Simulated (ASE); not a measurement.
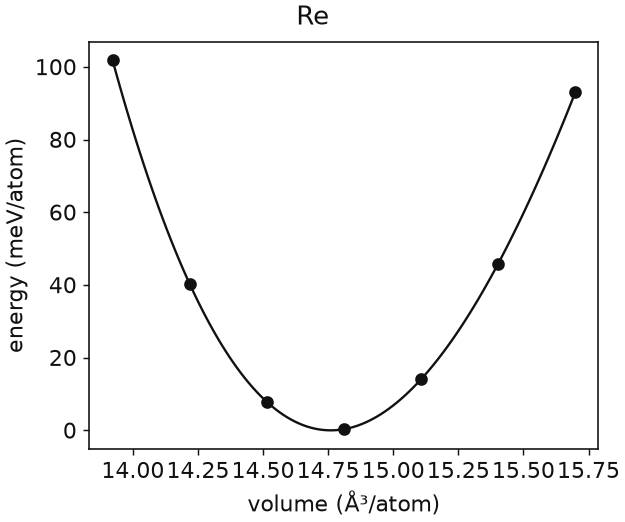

Plotted: energy against volume for Re, space group P6_3/mmc (No. 194).

Cell as given: a = 2.766 Å, b = 2.766 Å, c = 8.939 Å, α = 90.00°, β = 90.00°, γ = 120.00°; 4 atoms.

Method: interatomic potential or force field; energies at scaled volumes of the given cell, shape and fractions fixed unless a setting frees them, counted from the fit's minimum, third-order Birch-Murnaghan fit (ASE ASE 3.29.0).

| setting | value |
| --- | --- |
| method | Morse |
| potentials | Morse |

> What equilibrium volume and bulk modulus follow from the curve?

A third-order Birch–Murnaghan fit gives V0 = 14.76 Å³/atom, B0 = 588 GPa.

Keep in mind: pair parameters drawn not fitted; shape and atomic fractions are frozen while scaling, which makes layered, chain and framework solids too stiff.

Run time: the ASE run behind this needed 0.32 s on one thread of AMD EPYC 9R45 (Zen 5). The host was shared with other jobs, which can slow a run.
